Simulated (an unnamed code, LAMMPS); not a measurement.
**Squeezing and shearing amorphous Al2O3 at 2.75 g/cm^3 (90 atoms)**

How stiff is amorphous Al2O3 at 2.75 g/cm^3 (90 atoms), and how do its levels respond to strain?

Program: the unnamed code. Level of theory: Kohn-Sham DFT, PBE, PAW (set soft_2), plane waves. Results are calculated unless marked as measured.

## 1. The starting structure

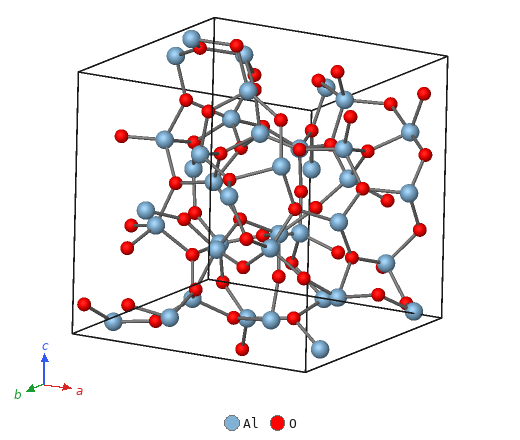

Start, viewed from a free direction; aluminium light blue, oxygen red. Some periodic images of atoms are drawn too.

The cell holds 90 atoms: 36 Al and 54 O. Its edges and angles: a = 10.355 Å, b = 10.355 Å, c = 10.355 Å, α = 90.0°, β = 90.0°, γ = 90.0°. 90 atoms (36 Al, 54 O) placed at random at 2.75 g/cm³, melted at 5000 K for 10 ps at fixed volume with the Morse and Coulomb pair potential with partial charges (Pedone, Malavasi, Menziani, Cormack and Segre, J. Phys. Chem. B 110, 11780 (2006)). Quenched from 5000 K to 300 K at 50 K/ps and fixed volume, held 5 ps, then minimised at fixed cell.

Limits known from the start: The quench rate of 50 K/ps far exceeds what a furnace or splat quench reaches, so expect more defects and frozen-in strain than in a real sample. The network of bonds at the start is that of the classical potential that made the cell, and needn't be the one that DFT or experiment would give. Only the Γ point is sampled.

## 2. Single point at the start

A single point comes first, to see the forces before anything moves.

Contents of input.yaml:

```yaml
crystal:
  lattice:
    - [10.3547, 0.0, 0.0]
    - [0.0, 10.3547, 0.0]
    - [0.0, 0.0, 10.3547]
  atoms:
    - { symbol: Al, position: [0.9554, 0.79904, 0.23245] }
    - { symbol: Al, position: [0.36624, 0.18131, 0.21014] }
    - { symbol: Al, position: [0.60658, 0.09605, 0.32762] }
    - { symbol: Al, position: [0.65446, 0.15598, 0.62765] }
    - { symbol: Al, position: [0.5215, 0.82738, 0.38591] }
    - { symbol: Al, position: [0.24239, 0.15804, 0.78837] }
    - { symbol: Al, position: [0.23018, 0.74784, 0.7227] }
    - { symbol: Al, position: [0.34993, 0.38184, 0.989] }
    - { symbol: Al, position: [0.1271, 0.08154, 0.35224] }
    - { symbol: Al, position: [0.05942, 0.26975, 0.9832] }
    - { symbol: Al, position: [0.66497, 0.86054, 0.12815] }
    - { symbol: Al, position: [0.80199, 0.72024, 0.44362] }
    - { symbol: Al, position: [0.22744, 0.79384, 0.4046] }
    - { symbol: Al, position: [0.60011, 0.52645, 0.37135] }
    - { symbol: Al, position: [0.85654, 0.01393, 0.45786] }
    - { symbol: Al, position: [0.34029, 0.06914, 0.49573] }
    - { symbol: Al, position: [0.32326, 0.53853, 0.53204] }
    - { symbol: Al, position: [0.89512, 0.02463, 0.01465] }
    - { symbol: Al, position: [0.75784, 0.66261, 0.74892] }
    - { symbol: Al, position: [0.46701, 0.94051, 0.68666] }
    - { symbol: Al, position: [0.00564, 0.48492, 0.36465] }
    - { symbol: Al, position: [0.44938, 0.63923, 0.81206] }
    - { symbol: Al, position: [0.93736, 0.88172, 0.74195] }
    - { symbol: Al, position: [0.87187, 0.67319, 0.00103] }
    - { symbol: Al, position: [0.93604, 0.15446, 0.7326] }
    - { symbol: Al, position: [0.17358, 0.58144, 0.99988] }
    - { symbol: Al, position: [0.17066, 0.99376, 0.06966] }
    - { symbol: Al, position: [0.59966, 0.56838, 0.05052] }
    - { symbol: Al, position: [0.37049, 0.75776, 0.13821] }
    - { symbol: Al, position: [0.41652, 0.36408, 0.6938] }
    - { symbol: Al, position: [0.79127, 0.39404, 0.88427] }
    - { symbol: Al, position: [0.64738, 0.16167, 0.05964] }
    - { symbol: Al, position: [0.88562, 0.22275, 0.23773] }
    - { symbol: Al, position: [0.81896, 0.4007, 0.58866] }
    - { symbol: Al, position: [0.31365, 0.48852, 0.26139] }
    - { symbol: Al, position: [0.12879, 0.30687, 0.56014] }
    - { symbol: O, position: [0.10412, 0.78763, 0.29823] }
    - { symbol: O, position: [0.92046, 0.03109, 0.8512] }
    - { symbol: O, position: [0.48912, 0.14171, 0.10519] }
    - { symbol: O, position: [0.17657, 0.49728, 0.35884] }
    - { symbol: O, position: [0.43424, 0.53533, 0.67739] }
    - { symbol: O, position: [0.46724, 0.92164, 0.51416] }
    - { symbol: O, position: [0.691, 0.27827, 0.95274] }
    - { symbol: O, position: [0.90928, 0.62114, 0.36562] }
    - { symbol: O, position: [0.37725, 0.77754, 0.31106] }
    - { symbol: O, position: [0.60466, 0.02414, 0.71524] }
    - { symbol: O, position: [0.28366, 0.87522, 0.06451] }
    - { symbol: O, position: [0.00922, 0.93298, 0.09959] }
    - { symbol: O, position: [0.63217, 0.70137, 0.40674] }
    - { symbol: O, position: [0.26559, 0.39257, 0.60135] }
    - { symbol: O, position: [0.80519, 0.23793, 0.65749] }
    - { symbol: O, position: [0.33429, 0.07047, 0.67225] }
    - { symbol: O, position: [0.09536, 0.83457, 0.7345] }
    - { symbol: O, position: [0.19513, 0.19885, 0.45057] }
    - { symbol: O, position: [0.95983, 0.10712, 0.35287] }
    - { symbol: O, position: [0.17264, 0.40207, 0.99328] }
    - { symbol: O, position: [0.21904, 0.96132, 0.43771] }
    - { symbol: O, position: [0.59826, 0.93145, 0.27124] }
    - { symbol: O, position: [0.81171, 0.73739, 0.60817] }
    - { symbol: O, position: [0.38939, 0.80623, 0.74862] }
    - { symbol: O, position: [0.25027, 0.63054, 0.85322] }
    - { symbol: O, position: [0.4244, 0.5122, 0.3984] }
    - { symbol: O, position: [0.94945, 0.17648, 0.08481] }
    - { symbol: O, position: [0.34713, 0.34599, 0.16911] }
    - { symbol: O, position: [0.02566, 0.63512, 0.03743] }
    - { symbol: O, position: [0.24978, 0.69226, 0.54825] }
    - { symbol: O, position: [0.79271, 0.49117, 0.73357] }
    - { symbol: O, position: [0.0992, 0.20178, 0.69782] }
    - { symbol: O, position: [0.44055, 0.13403, 0.36127] }
    - { symbol: O, position: [0.91681, 0.0041, 0.61131] }
    - { symbol: O, position: [0.98529, 0.39567, 0.52851] }
    - { symbol: O, position: [0.85505, 0.8702, 0.36962] }
    - { symbol: O, position: [0.54063, 0.74448, 0.0875] }
    - { symbol: O, position: [0.60918, 0.67909, 0.81433] }
    - { symbol: O, position: [0.16964, 0.12502, 0.94363] }
    - { symbol: O, position: [0.95374, 0.36564, 0.26429] }
    - { symbol: O, position: [0.81021, 0.76748, 0.13022] }
    - { symbol: O, position: [0.9414, 0.31317, 0.87344] }
    - { symbol: O, position: [0.7619, 0.54093, 0.98417] }
    - { symbol: O, position: [0.34812, 0.29316, 0.83678] }
    - { symbol: O, position: [0.70091, 0.08866, 0.46802] }
    - { symbol: O, position: [0.72931, 0.00321, 0.04912] }
    - { symbol: O, position: [0.71097, 0.45058, 0.47207] }
    - { symbol: O, position: [0.86291, 0.75813, 0.85331] }
    - { symbol: O, position: [0.46728, 0.50465, 0.95452] }
    - { symbol: O, position: [0.21423, 0.09684, 0.20545] }
    - { symbol: O, position: [0.53185, 0.26933, 0.62993] }
    - { symbol: O, position: [0.71729, 0.18492, 0.227] }
    - { symbol: O, position: [0.59717, 0.51487, 0.20554] }
    - { symbol: O, position: [0.29379, 0.60248, 0.12938] }
kpoints:
  mp_grid: { grid: [1, 1, 1] }
hamiltonian:
  xc: pbe
scf:
  occupations: { method: fixed }
output:
  forces: true
```

Launch:

```sh
dft run input.yaml --threads 4 --pin off --max-ram 8192MiB --backend cpu --events-out ev --progress --plain --runs-dir out
```

Numbers of over 12 decimals in the logs are rounded to 6 here.

Log:

```text
Engine: dft, aarch64-unknown-linux-gnu
Pseudopotentials: kind: paw
Pseudopotential: Al, paw, valence charge 3, recommended cutoff 420 eV (normal), Al.paw
Pseudopotential: O, paw, valence charge 6, recommended cutoff 420 eV (normal), O.paw
Functional definition: PBE
  parameter kappa = 0.804
  parameter beta = 0.066725
  exchange = pbe_x(kappa = kappa, mu = beta*pi^2/3)
  correlation = pbe_c(beta = beta)
Crystal: 90 atoms, lattice volume = 1110.229 Å³
Basis set: ecut = 420 eV, 21823 PW (Γ), exchange–correlation on 144×144×144 points (8 copies of the dense FFT grid, shifted against one another)
Bands: 306, of which v1, the nominal top of the filled ones, is band 216 counted from 1 (215 counted from 0)
Symmetry: 1 space group operations
Space group: P1 (ITA 1), of the structure as read, at distance tolerance 1.0e-4 Å
k-points: 1
Non-local potential: Al, projectors of the file, l = 0: 2, l = 1: 2, l = 2: 1
Non-local potential: O, projectors of the file, l = 0: 2, l = 1: 2, l = 2: 1
PAW form: soft (Blöchl's): semilocal exchange-correlation on the pseudo side does not see the compensation charge
PAW one-centre angular grid: Al, 110 points (default); XC on 64 Gauss nodes
PAW one-centre angular grid: O, 110 points (default); XC on 64 Gauss nodes
Initial density: superposition of atomic densities (neutral atoms: chi_scale 0, normalization atom), corrected by the library's trained network
Initial wavefunctions: pseudopotential atomic-orbital guess
Functional: x = pbe(κ = 0.804, μ = 0.219515), c = pbe(β = 0.066725)
SCF iter   1: F=—  HF=-50112.947056 eV  |F-HF|=—  |Δ(HF+E_count)|=         —  Δρ=2.18e-3  dr2=7.31e-2  ethr=1.77e-3  ⟨swp⟩=5.0  Hψ=992  notcnv=0  defer=85
preconditioner: auto → Resta (q_TF=auto, 2.331 Å⁻¹)  ε∞=3.3  [insulator: Δε(μ)=3.219 eV  Ē_g=15.282 eV  n_scr=250 (ndim 8)  ℏωp=23.2 eV  f_vac=0.068  ε∞_Penn≈3.3]
SCF iter   2: F=—  HF=-50112.943560 eV  |F-HF|=—  |Δ(HF+E_count)|=   3.50e-3  Δρ=1.23e-3  dr2=1.68e-2  ethr=1.69e-5  ⟨swp⟩=3.0  Hψ=485  notcnv=0  defer=88
SCF iter   3: F=—  HF=-50112.945537 eV  |F-HF|=—  |Δ(HF+E_count)|=   1.98e-3  Δρ=5.15e-4  dr2=5.08e-3  ethr=3.89e-6  ⟨swp⟩=2.0  Hψ=393  notcnv=0  defer=62
automatic band count: iteration 3 solves 280 bands in place of 306: the levels show a gap, and the empty bands left out lie too high to hold charge; the band table lists the bands solved (type scf.n_extra_bands for more)
SCF iter   4: F=—  HF=-50112.946171 eV  |F-HF|=—  |Δ(HF+E_count)|=   6.35e-4  Δρ=1.45e-4  dr2=2.40e-4  ethr=1.18e-6  ⟨swp⟩=2.0  Hψ=385  notcnv=0  defer=62
SCF iter   5: F=—  HF=-50112.946261 eV  |F-HF|=—  |Δ(HF+E_count)|=   8.99e-5  Δρ=1.04e-4  dr2=9.42e-5  ethr=5.56e-8  ⟨swp⟩=2.0  Hψ=434  notcnv=0  defer=61
SCF iter   6: F=—  HF=-50112.947147 eV  |F-HF|=—  |Δ(HF+E_count)|=   8.86e-4  Δρ=2.60e-5  dr2=7.16e-6  ethr=2.18e-8  ⟨swp⟩=2.0  Hψ=490  notcnv=0  defer=57
SCF iter   7: F=—  HF=-50112.947151 eV  |F-HF|=—  |Δ(HF+E_count)|=   3.69e-6  Δρ=9.16e-6  dr2=8.60e-7  ethr=1.66e-9  ⟨swp⟩=2.0  Hψ=400  notcnv=0  defer=57
SCF iter   8: F=—  HF=-50112.947151 eV  |F-HF|=—  |Δ(HF+E_count)|=   6.34e-7  Δρ=5.63e-6  dr2=2.86e-7  ethr=1.99e-10  ⟨swp⟩=2.0  Hψ=439  notcnv=0  defer=57
SCF iter   9: F=-50112.947151 eV  HF=-50112.947151 eV  |F-HF|=1.48e-8  |Δ(HF+E_count)|=   2.83e-8  Δρ=1.20e-6  dr2=1.62e-8  ethr=2.31e-11  ⟨swp⟩=4.0  Hψ=874  notcnv=0
SCF 1 converged in 9 iterations: F = -50112.947151 eV  dr2 = 1.62e-8
  greatest PAW one-centre occupation: 0.862 electrons in one spin orbital (limit 2), on the O atom at site 36 (counted from 0), in its partial waves of l = 0
SCF converged after 9 iterations
Free energy (F): -50112.947151 eV
Harris-Foulkes:  -50112.947151 eV  (|F-HF|=1.48e-8)
Internal energy: -50112.947151 eV  (E = F + TS)
E sigma→0 (E₀):  -50112.947151 eV
Fermi energy:    4.148353 eV
--- Per-component energies (eV) ---
  E_band       = -1196.315180
  E_kinetic    = 10502.020547
  E_local      = -25316.497774  (includes V_loc(G=0)·N_el)
  E_nonlocal   = 2941.546107
  E_hartree    = 9484.132854
  E_xc         = -5463.248132
  E_vxc        = -6188.369846  (∫ρ·V_xc dr)
  E_paw        = -25400.385407  (= ΣΔE_a)
  E_vpaw       = -2103.405595  (= ΣTr[D̂ρ^β])
  E_aug_tail   = 0.136119  (compensation charges beyond the density's cutoff)
  E_ewald      = -16860.651465
  E_smearing   = -0.000000  (= −TS)
  E_closure    = 0.000000  (closes the sum)
  Σ components = -50112.947151   (vs F -50112.947151, Δ=0.00e0)
--- Forces (eV/Å), atoms counted from 1 ---
  atom   1  Al    -0.19733288     0.21597780     0.30959059
  atom   2  Al     0.32055038    -0.27245430     0.17237946
  atom   3  Al    -0.01499644     0.11738751    -0.48318032
  atom   4  Al    -0.63246741    -0.14992711     0.06604153
  atom   5  Al     0.03691483     0.01084289     0.08430852
  atom   6  Al     0.10048216     0.04576692     0.01681930
  atom   7  Al    -0.22989419    -0.36934295     0.02719727
  atom   8  Al     0.10617514    -0.34561897     0.23996982
  atom   9  Al     0.09805578    -0.39584979     0.19612390
  atom  10  Al     0.01401545    -0.08217740     0.36795700
  atom  11  Al    -0.20676635     0.11963619    -0.00794218
  atom  12  Al    -0.09399443    -0.01463048     0.39549345
  atom  13  Al     0.08528768    -0.07031041     0.00964630
  atom  14  Al     0.17580533     0.18975874    -0.00719015
[...]
atom  89  O     -0.13196877    -0.50334364     0.25885863
  atom  90  O     -0.13721740    -0.21049700    -0.16929416
  max |Σ_I F_I| component: 1.85e-4 eV/Å
```

Run time: 10 s. Hardware: 4 threads of Arm Neoverse V1, shared host; peak memory 1.1 GiB; 29 s of CPU time.

The r.m.s. force at the start is 0.35 eV/Å.

## 3. Cell and atoms relaxed

The cell is relaxed with the atoms, since the starting lattice needn't suit this functional.

Contents of input.yaml:

```yaml
crystal:
  lattice:
    - [10.3547, 0.0, 0.0]
    - [0.0, 10.3547, 0.0]
    - [0.0, 0.0, 10.3547]
  atoms:
    [... the 90 atom lines of step 2 ...]
kpoints:
  mp_grid: { grid: [1, 1, 1] }
hamiltonian:
  xc: pbe
scf:
  occupations: { method: fixed }
output:
  forces: true
relax:
  f_tol: 0.05
  max_steps: 150
  cell: {}
```

Log:

```text
[...]
Crystal: 90 atoms, lattice volume = 1110.229 Å³
Basis set: ecut = 420 eV, 21823 PW (Γ), exchange–correlation on 144×144×144 points (8 copies of the dense FFT grid, shifted against one another)
Bands: 306, of which v1, the nominal top of the filled ones, is band 216 counted from 1 (215 counted from 0)
Symmetry: 1 space group operations
[...]
k-points: 1
[...]
SCF iter   1: F=—  HF=-50112.947056 eV  |F-HF|=—  |Δ(HF+E_count)|=         —  Δρ=2.18e-3  dr2=7.31e-2  ethr=1.77e-3  ⟨swp⟩=5.0  Hψ=992  notcnv=0  defer=85
[...]
SCF iter   9: F=-50112.947151 eV  HF=-50112.947151 eV  |F-HF|=1.48e-8  |Δ(HF+E_count)|=   2.83e-8  Δρ=1.20e-6  dr2=1.62e-8  ethr=2.31e-11  ⟨swp⟩=4.0  Hψ=874  notcnv=0
SCF 1 converged in 9 iterations: F = -50112.947151 eV  dr2 = 1.62e-8
[...]
relax step   1: F+E_penalty+E_count = -50112.94715141 eV  Δ(F+E_penalty+E_count) = +0.000e0 eV  max|allowed force component| = 1.563e0 eV/Å  Δτ_max = 0.0000 Å  P = -0.080 GPa  Ω = 1110.229 Å³  (9 SCF iters, dr2 threshold 1.00e-7 eV, accepted)
[... from here on, the SCF cycles and remarks between the steps are left out ...]
relax step   2: F+E_penalty+E_count = -50113.95799602 eV  Δ(F+E_penalty+E_count) = -1.011e0 eV  max|allowed force component| = 7.304e-1 eV/Å  Δτ_max = 0.0825 Å  P = +0.073 GPa  Ω = 1101.559 Å³  energy of the carried Pulay correction = +3.037e-2 eV  (7 SCF iters, dr2 threshold 9.00e-6 eV, accepted)
relax step   3: F+E_penalty+E_count = -50114.72151006 eV  Δ(F+E_penalty+E_count) = -7.635e-1 eV  max|allowed force component| = 4.172e-1 eV/Å  Δτ_max = 0.1351 Å  P = -0.046 GPa  Ω = 1088.399 Å³  energy of the carried Pulay correction = +7.693e-2 eV  (7 SCF iters, dr2 threshold 9.00e-6 eV, accepted)
relax step   4: F+E_penalty+E_count = -50115.07708505 eV  Δ(F+E_penalty+E_count) = -3.556e-1 eV  max|allowed force component| = 2.292e-1 eV/Å  Δτ_max = 0.2000 Å  P = +0.020 GPa  Ω = 1082.089 Å³  energy of the carried Pulay correction = +9.945e-2 eV  (7 SCF iters, dr2 threshold 9.00e-6 eV, accepted)
relax step   5: F+E_penalty+E_count = -50115.19178070 eV  Δ(F+E_penalty+E_count) = -1.147e-1 eV  max|allowed force component| = 7.684e-2 eV/Å  Δτ_max = 0.2000 Å  P = -0.040 GPa  Ω = 1078.471 Å³  energy of the carried Pulay correction = +1.124e-1 eV  (7 SCF iters, dr2 threshold 3.28e-6 eV, accepted)
relax step   6: F+E_penalty+E_count = -50115.23693246 eV  Δ(F+E_penalty+E_count) = -4.515e-2 eV  max|allowed force component| = 1.771e-1 eV/Å  Δτ_max = 0.2000 Å  P = +0.014 GPa  Ω = 1076.330 Å³  energy of the carried Pulay correction = +1.201e-1 eV  (8 SCF iters, dr2 threshold 3.69e-7 eV, accepted)
relax step   7: F+E_penalty+E_count = -50115.32933866 eV  Δ(F+E_penalty+E_count) = -9.241e-2 eV  max|allowed force component| = 1.702e-1 eV/Å  Δτ_max = 0.2000 Å  P = -0.016 GPa  Ω = 1076.396 Å³  energy of the carried Pulay correction = +1.199e-1 eV  (7 SCF iters, dr2 threshold 1.96e-6 eV, accepted)
relax step   8: F+E_penalty+E_count = -50115.35045158 eV  Δ(F+E_penalty+E_count) = -2.111e-2 eV  max|allowed force component| = 3.085e-2 eV/Å  Δτ_max = 0.1134 Å  P = +0.020 GPa  Ω = 1077.571 Å³  energy of the carried Pulay correction = +1.157e-1 eV  (7 SCF iters, dr2 threshold 1.81e-6 eV, accepted)
relax step   9: F+E_penalty+E_count = -50115.36033272 eV  Δ(F+E_penalty+E_count) = -9.881e-3 eV  max|allowed force component| = 5.190e-2 eV/Å  Δτ_max = 0.1557 Å  P = +0.027 GPa  Ω = 1076.510 Å³  energy of the carried Pulay correction = +1.195e-1 eV  (10 SCF iters, dr2 threshold 6.37e-9 eV, accepted)
relax step  10: F+E_penalty+E_count = -50115.35391336 eV  Δ(F+E_penalty+E_count) = +6.419e-3 eV  max|allowed force component| = 2.343e-1 eV/Å  Δτ_max = 0.0388 Å  P = -0.095 GPa  Ω = 1077.414 Å³  energy of the carried Pulay correction = +1.162e-1 eV  (7 SCF iters, dr2 threshold 1.68e-7 eV, rejected (line search))
relax step  11: F+E_penalty+E_count = -50115.36279971 eV  Δ(F+E_penalty+E_count) = -2.467e-3 eV  max|allowed force component| = 5.074e-2 eV/Å  Δτ_max = 0.0194 Å  P = +0.019 GPa  Ω = 1076.512 Å³  energy of the carried Pulay correction = +1.195e-1 eV  (10 SCF iters, accepted)
relax step  12: F+E_penalty+E_count = -50115.37738003 eV  Δ(F+E_penalty+E_count) = -1.458e-2 eV  max|allowed force component| = 9.362e-2 eV/Å  Δτ_max = 0.0975 Å  P = -0.015 GPa  Ω = 1075.940 Å³  energy of the carried Pulay correction = +1.215e-1 eV  (8 SCF iters, dr2 threshold 1.61e-7 eV, accepted)
relax step  13: F+E_penalty+E_count = -50115.39008078 eV  Δ(F+E_penalty+E_count) = -1.270e-2 eV  max|allowed force component| = 1.693e-1 eV/Å  Δτ_max = 0.1463 Å  P = -0.078 GPa  Ω = 1075.376 Å³  energy of the carried Pulay correction = +1.236e-1 eV  (8 SCF iters, dr2 threshold 5.48e-7 eV, accepted)
relax step  14: F+E_penalty+E_count = -50114.83853052 eV  Δ(F+E_penalty+E_count) = +5.516e-1 eV  max|allowed force component| = 2.755e0 eV/Å  Δτ_max = 0.1953 Å  P = +0.257 GPa  Ω = 1073.057 Å³  energy of the carried Pulay correction = +1.319e-1 eV  (8 SCF iters, dr2 threshold 1.79e-6 eV, rejected (line search))
relax step  15: F+E_penalty+E_count = -50115.43270551 eV  Δ(F+E_penalty+E_count) = -4.262e-2 eV  max|allowed force component| = 6.838e-2 eV/Å  Δτ_max = 0.0976 Å  P = +0.045 GPa  Ω = 1073.455 Å³  energy of the carried Pulay correction = +1.305e-1 eV  (12 SCF iters, accepted)
relax step  16: F+E_penalty+E_count = -50115.43963873 eV  Δ(F+E_penalty+E_count) = -6.933e-3 eV  max|allowed force component| = 3.323e-2 eV/Å  Δτ_max = 0.0876 Å  P = +0.018 GPa  Ω = 1074.359 Å³  energy of the carried Pulay correction = +1.272e-1 eV  (7 SCF iters, dr2 threshold 2.92e-7 eV, accepted)
relax step  17: F+E_penalty+E_count = -50115.32041198 eV  Δ(F+E_penalty+E_count) = +1.192e-1 eV  max|allowed force component| = 3.362e-2 eV/Å  Δτ_max = 0.0000 Å  P = -0.164 GPa  Ω = 1074.359 Å³  stress off target by 2.50e-1 GPa  SCF on the basis re-selected at this cell (its energy is not comparable with the rows above)  (7 SCF iters)
relax step  18: F+E_penalty+E_count = -50115.32746736 eV  Δ(F+E_penalty+E_count) = -7.055e-3 eV  max|allowed force component| = 5.785e-3 eV/Å  Δτ_max = 0.0215 Å  P = +0.007 GPa  Ω = 1073.071 Å³  energy of the carried Pulay correction = +5.053e-3 eV  (7 SCF iters, dr2 threshold 1.56e-7 eV, accepted)
relax step  19: F+E_penalty+E_count = -50115.32289170 eV  Δ(F+E_penalty+E_count) = +4.576e-3 eV  max|allowed force component| = 5.692e-3 eV/Å  Δτ_max = 0.0000 Å  P = -0.002 GPa  Ω = 1073.071 Å³  stress off target by 4.91e-3 GPa  SCF on the basis re-selected at this cell (its energy is not comparable with the rows above)  (5 SCF iters)
[...]
SCF converged after 5 iterations
Free energy (F): -50115.322892 eV
[...]
Internal energy: -50115.322892 eV  (E = F + TS)
E sigma→0 (E₀):  -50115.322892 eV
Fermi energy:    4.294098 eV
[...]
Σ components = -50115.322892   (vs F -50115.322892, Δ=0.00e0)
--- Forces (eV/Å), atoms counted from 1 ---
  atom   1  Al     0.00114217     0.00081164     0.00337410
  atom   2  Al    -0.00066029     0.00382094    -0.00162764
  atom   3  Al     0.00341095     0.00176726     0.00096575
  atom   4  Al    -0.00126440     0.00423689     0.00003612
[...]
atom  90  O      0.00125361     0.00039444    -0.00203142
  max |Σ_I F_I| component: 6.54e-5 eV/Å
--- Stress (GPa, compression-positive) ---
       -0.002085      -0.001463       0.000518
       -0.001457       0.001182      -0.001989
        0.000534      -0.001986      -0.004263
  P = ⅓ Tr σ = -0.0017 GPa (-0.017 kbar)
--- Relaxed structure (17 steps of the walk, 15 accepted, 2 SCFs on fresh bases) ---
  F+E_penalty+E_count = -50115.32289170 eV   max|allowed force component| = 5.692e-3 eV/Å   (the final SCF, on the basis selected at the relaxed cell)
  cell:  # Å, volume = 1073.0709 Å³
    - [10.176659, 0.029715, 0.076026]
    - [0.029715, 10.211442, 0.155401]
    - [0.076026, 0.155401, 10.329110]
  atoms:
    - { symbol: Al, position: [0.952068, 0.806269, 0.245284] }
    - { symbol: Al, position: [0.356859, 0.185403, 0.215114] }
    - { symbol: Al, position: [0.613857, 0.100420, 0.327829] }
    - { symbol: Al, position: [0.646227, 0.144448, 0.629828] }
[...]
- { symbol: O, position: [0.295102, 0.609321, 0.130817] }
```

The job ended after 2.2 min (4 threads; peak memory 1.1 GiB; 8.6 min of CPU time).

The relaxation converged after 17 steps, with a largest force component of 0.0057 eV/Å.

(Continued in part 2 of 3.)

[Logs are printed without paths, hosts, clocks, repeated set-up lines and the standing remarks that a program may print on its own settings, such as how far it seeks lower states.]

[Hosts, paths, dates, database ids (printed as entryN), source tags and the programs' standing remarks are cut or masked in the printed files.]
